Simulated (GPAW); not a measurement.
# How GaP absorbs and reflects light, part 2 of 2

Wanted: where GaP starts to absorb, how strongly, and its refractive index.

GPAW 26.7.0; DFT, PBE, plane-wave PAW (GPAW data sets), scalar-relativistic, RPA, optical limit.

So far, gap on the k-mesh (eV): step 2 (ground state) 1.50; step 3 (bands for the response) 1.50.

### Step 4. Spectrum

The spectrum is a sum over vertical transitions between filled and empty bands at the fixed density, so many empty bands are needed.

This step: DFT, PBE, plane-wave PAW (GPAW data sets), scalar-relativistic, RPA, optical limit (GPAW 26.7.0).

df.py reads:

```python
from gpaw.response.df import DielectricFunction

df = DielectricFunction('full.gpw', frequencies={'type': 'nonlinear', 'domega0': 0.03, 'omega2': 8},
                        ecut=50,
                        eta=0.15,
                        nbands=24,
                        txt='df.txt')
for direction in ['x']:
    df.get_dielectric_function(xc='RPA', direction=direction, filename=f'df_{direction}.csv')
```

On the command line:

```console
> OMP_NUM_THREADS=1 python df.py
```

Numbers of over 12 decimals in the logs are rounded to 6 here.

What it wrote:

```text
Using integrator: PointIntegrator
NonLinearFrequencyDescriptor(from 0.000 to 45.181 eV, 452 points)
Nonperiodic BCs:  [False False False]
Using integrator: PointIntegrator
NonLinearFrequencyDescriptor(from 0.000 to 45.181 eV, 452 points)
Nonperiodic BCs:  [False False False]

Calculating chi0 body with:
    Ground state adapter containing:
    Number of spins: 1
    Number of kpoints: 1331
    Number of irreducible kpoints: 56
    Number of completely occupied states: 4
    Number of partially occupied states: 4

    Linear response parametrization:
    q_c: [0.0, 0.0, 0.0]
    Number of frequency points: 452
    Planewave cutoff: 50.0
    Number of bands: 24
    Number of planewaves: 27
    Broadening (eta): 0.15

Integrating chi0 body.

Symmetries of q_c:
    Direct symmetries (Uq -> q): 24
    Indirect symmetries (TUq -> q): 24
In total 48 allowed symmetries.

56 groups of equivalent kpoints. 95.792637% reduction.

Integral kind: spectral function

Calculating chi0 optical extensions with:
    Ground state adapter containing:
    Number of spins: 1
    Number of kpoints: 1331
    Number of irreducible kpoints: 56
    Number of completely occupied states: 4
    Number of partially occupied states: 4

    Linear response parametrization:
    Number of frequency points: 452
    Planewave cutoff: 50.0
    Number of bands: 24
    Number of planewaves: 27
    Broadening (eta): 0.15
Integrating chi0 head and wings.

Symmetries of q_c:
    Direct symmetries (Uq -> q): 24
    Indirect symmetries (TUq -> q): 24
In total 48 allowed symmetries.

56 groups of equivalent kpoints. 95.792637% reduction.

Integral kind: spectral function wings
```

Elapsed: 2.8 s, on 1 thread of Arm Neoverse V2, shared host; peak memory 0.21 GiB.

This step gave:

```
electronic dielectric constant ε∞, mean over x, y and z (by symmetry where fewer were run) : 9.310
main peak of Im epsilon, first axis                                                        : 4.615 eV
```

Some rows of df_x.csv (energy; Re and Im without local fields; Re and Im with them):

```text
0.000000, 10.234750, 0.000000, 9.310427, 0.000000
0.429336, 10.321324, 0.061596, 9.387805, 0.055073
0.878195, 10.611458, 0.136502, 9.647384, 0.122250
1.347938, 11.192375, 0.245534, 10.168494, 0.220769
1.840057, 12.276582, 0.452090, 11.147178, 0.410728
2.356191, 14.387151, 1.319630, 13.061813, 1.257832
2.898142, 19.178726, 4.970701, 17.413638, 4.660488
3.467895, 16.595524, 8.815632, 14.245560, 8.098425
4.067647, 15.826011, 17.853179, 13.379096, 14.963464
4.699832, -4.164897, 26.264718, -1.794790, 24.121731
5.367152, 2.099300, 16.994169, 2.686305, 13.216487
6.072622, -9.898153, 9.949131, -8.158773, 10.380932
6.819608, -5.380127, 5.937659, -4.130353, 5.460534
7.611886, -4.125496, 4.711232, -3.029701, 4.593910
8.453705, -3.009223, 3.181108, -2.331980, 2.854953
9.349861, -2.244931, 1.880575, -1.793501, 1.735142
10.305790, -2.138676, 1.516384, -1.620966, 1.663915
11.327680, -1.823176, 0.863716, -1.625549, 1.231464
12.422601, -1.135014, 0.640877, -0.944273, 0.786058
13.598673, -0.757690, 0.492145, -0.583495, 0.595018
```

The Im ε, E ∥ x has structure finer than the step of the table below, so its rows give means over 0.5 eV, whole bins alone (the curve runs from 0 to 14.0 eV). Peaks (eV: height): 4.61: 26.6, 5.56: 17.0.

Values under the direct gap are tails of Lorentzian lines. The Im ε, E ∥ x by photon energy; means over each step:

```
photon energy (eV)  Im ε, E ∥ x
               0.5       0.0653
               1.0        0.146
               1.5        0.270
               2.0        0.560
               2.5         1.55
               3.0         6.83
               3.5         8.83
               4.0         13.4
               4.5         21.5
               5.0         13.7
               5.5         14.7
               6.0         11.3
               6.5         5.77
               7.0         5.06
               7.5         4.27
               8.0         3.38
               8.5         2.93
               9.0         2.18
               9.5         1.91
              10.0         1.84
              10.5         1.60
              11.0         1.43
              11.5         1.05
              12.0        0.890
              12.5        0.807
              13.0        0.685
              13.5        0.608
```

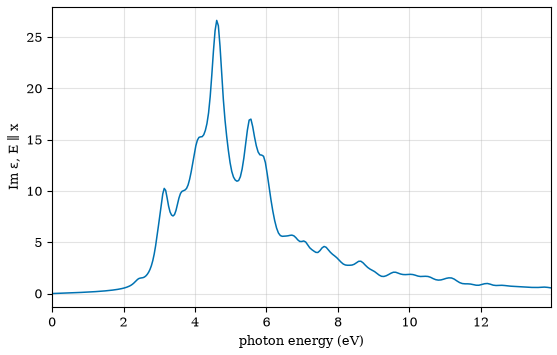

Im ε, E ∥ x against photon energy.

Table of Re ε, E ∥ x by photon energy:

```
photon energy (eV)  Re ε, E ∥ x
                 0         9.31
                 1         9.75
                 2         11.6
                 3         17.5
                 4         14.3
                 5        -2.74
                 6        -7.48
                 7        -3.73
                 8        -3.42
                 9        -2.66
                10        -1.66
                11        -1.29
                12       -0.955
                13       -0.790
```

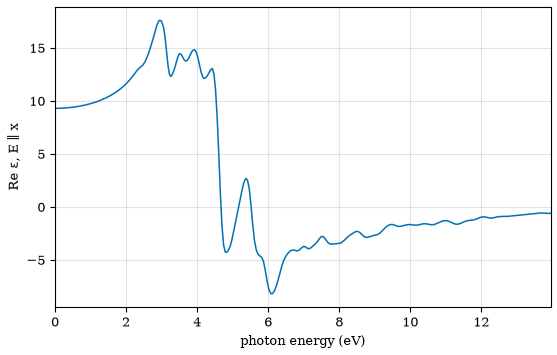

Re ε, E ∥ x, plotted against photon energy.

The Im ε, E ∥ x has structure finer than the step of the table below, so its rows give means over 1 eV, whole bins alone (the curve runs from 0 to 14.0 eV). Peaks (eV: height): without local fields 4.6: 31.0, 5.5: 20.3; with local fields 4.6: 26.6, 5.6: 17.0.

Values under the direct gap are tails of Lorentzian lines. The Im ε, E ∥ x by photon energy; means over each step:

```
photon energy (eV)  without local fields  with local fields
                 1                 0.168              0.151
                 2                 0.727              0.678
                 3                  6.21               5.86
                 4                  16.4               13.7
                 5                  19.3               16.5
                 6                  11.8               11.1
                 7                  5.38               4.97
                 8                  3.58               3.50
                 9                  2.30               2.30
                10                  1.74               1.84
                11                  1.12               1.38
                12                 0.731              0.887
                13                 0.547              0.692
```

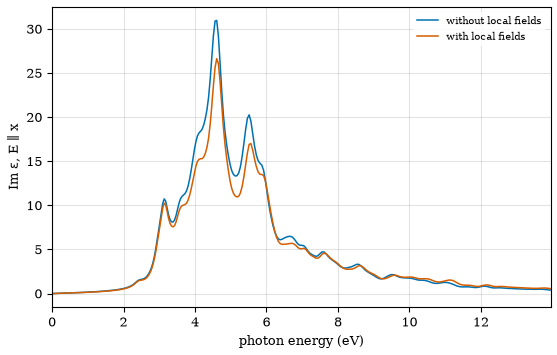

Im ε, E ∥ x against photon energy.

The reflectivity at normal incidence, E ∥ x has structure finer than the step of the table below, so its rows give means over 1 eV, whole bins alone (the curve runs from 0 to 14.0 eV). Peaks (eV: height): 4.7: 58.1, 6.2: 65.1, 8.1: 56.0, 9.2: 57.4, 10.7: 50.8, 11.4: 56.0, 12.3: 50.5.

Table of reflectivity at normal incidence, E ∥ x by photon energy; means over each step:

```
photon energy (eV)  reflectivity at normal incidence, E ∥ x (%)
                 1                                         26.6
                 2                                         30.1
                 3                                         37.3
                 4                                         42.9
                 5                                         50.3
                 6                                         59.0
                 7                                         53.4
                 8                                         52.3
                 9                                         52.5
                10                                         46.7
                11                                         49.3
                12                                         50.3
                13                                         47.8
```

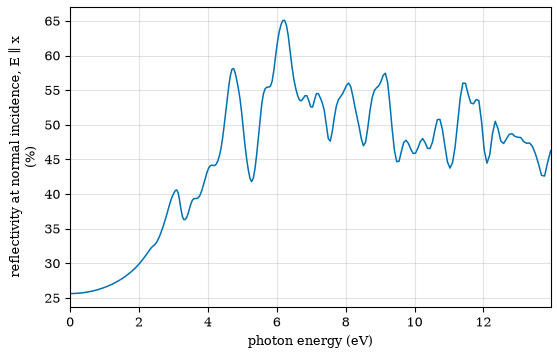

Reflectivity at normal incidence, E ∥ x against photon energy.

Values under the direct gap are tails of Lorentzian lines. Table of loss function −Im 1/ε at q → 0, E ∥ x by energy loss; read off at these points:

```
energy loss (eV)  loss function −Im 1/ε at q → 0, E ∥ x
             0.0                                      0
             1.0                                0.00151
             2.0                                0.00388
             3.0                                 0.0201
             4.0                                 0.0348
             5.0                                 0.0769
             6.0                                 0.0596
             7.0                                  0.128
             8.0                                  0.146
             9.0                                  0.185
            10.0                                  0.300
            11.0                                  0.385
            12.0                                  0.520
            13.0                                  0.626
            13.7                                  0.883
```

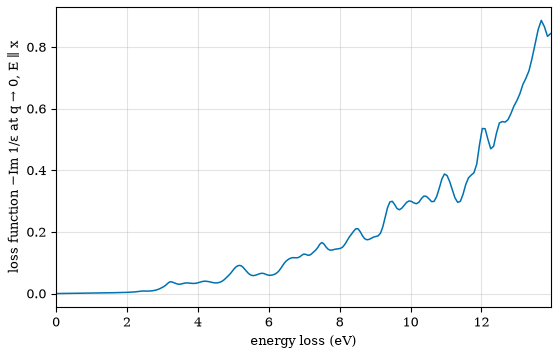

Loss function −Im 1/ε at q → 0, E ∥ x against energy loss.

Optical constants at common wavelengths, from n + ik = √ε:

```
wavelength (nm)     n      k  R (%)     1/α
           1064  3.15  0.028   26.9  3.0 µm
            800  3.24  0.043   27.9  1.5 µm
            633  3.39  0.072   29.7  695 nm
            532  3.60  0.162   32.1  262 nm
            308  4.13  1.747   43.8   14 nm
            248  2.23  2.782   50.9  7.1 nm
            193  1.11  2.531   59.2  6.1 nm
```

Below the direct gap, k and the depth come from the tails of the Lorentzian lines, not from transitions.

Rows near the edge hang on the gap, which this functional as a rule makes too small, and phonon-assisted absorption is left out.

### Step 5. What came out

- electronic dielectric constant ε∞, mean over x, y and z (by symmetry where fewer were run) (RPA): 9.31
- main peak of Im epsilon, first axis: 4.61 eV

At this level (PBE, RPA) GaP has ε∞ = 9.31 and n = 3.10 at 1550 nm, and Im ε peaks at 4.6 eV. On the mesh the gap is 1.50 eV and the least direct gap 2.42 eV, so on this mesh the band edges lie at different points. Local fields change the static value along x from 10.23 to 9.31 (-9 %). Distinct maxima of Im ε, read by a parabola through the highest points, lie at 3.15 eV (10), 4.61 eV (27) and 5.55 eV (17). Excitons and phonon-assisted transitions are missing; PBE gaps are as a rule too small, which pulls the onset down and ε∞ up. The sum runs over mesh points, so small or evenly spaced maxima can still be ripples of the mesh. The atoms keep their fractional positions in the strained cell; they aren't relaxed.

[Machine, clock and banner lines and Python warnings are left out of the logs.]

[Logs are printed without paths, hosts, clocks, repeated set-up lines and the standing remarks that a program may print on its own settings, such as how far it seeks lower states.]

[Hosts, paths, dates, database ids (printed as entryN), source tags and the programs' standing remarks are cut or masked in the printed files.]
